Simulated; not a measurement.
# CaO: which phonons feel the volume

Lime (CaO), cubic, space group Fm3̄m (No. 225), with a = 4.708 Å. Phonons computed with LDA by density-functional perturbation theory on 4 × 4 × 4 wavevectors (a plane-wave cutoff of 420 eV and 8 × 8 × 8 k-points).

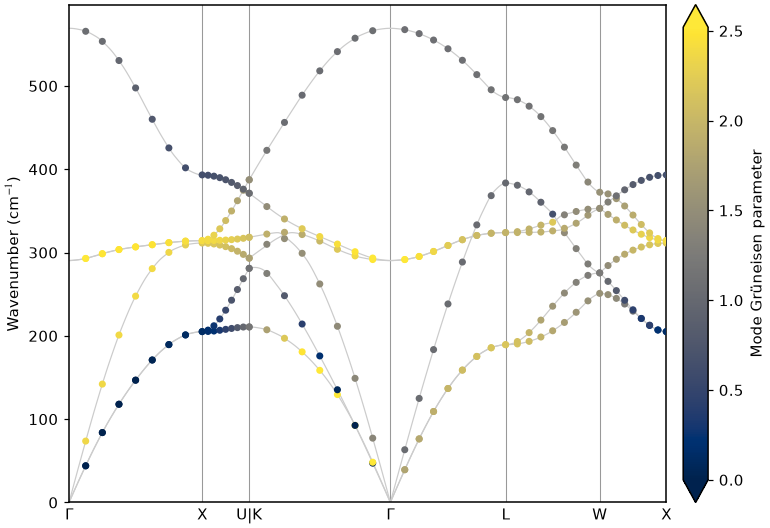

The Grüneisen parameter of a mode, −d ln ω / d ln V, tells how its frequency responds to a change of volume; here it comes from phonons at 98.5 and 101.5 % of the volume. Apart from Γ itself it runs on this path from −0.04 (between Γ and X, about 25 % of the way from Γ, 83.9 cm⁻¹) to 2.72 (between Γ and K, about 37 % of the way from Γ, 130 cm⁻¹).

The run (DFPT phonons, LDA, CaO, 2 atoms, k-mesh 8×8×8, cutoff 420 eV, q-mesh 4×4×4) took 27 s on 4 threads of Intel Xeon Platinum 8488C (Sapphire Rapids), shared host.
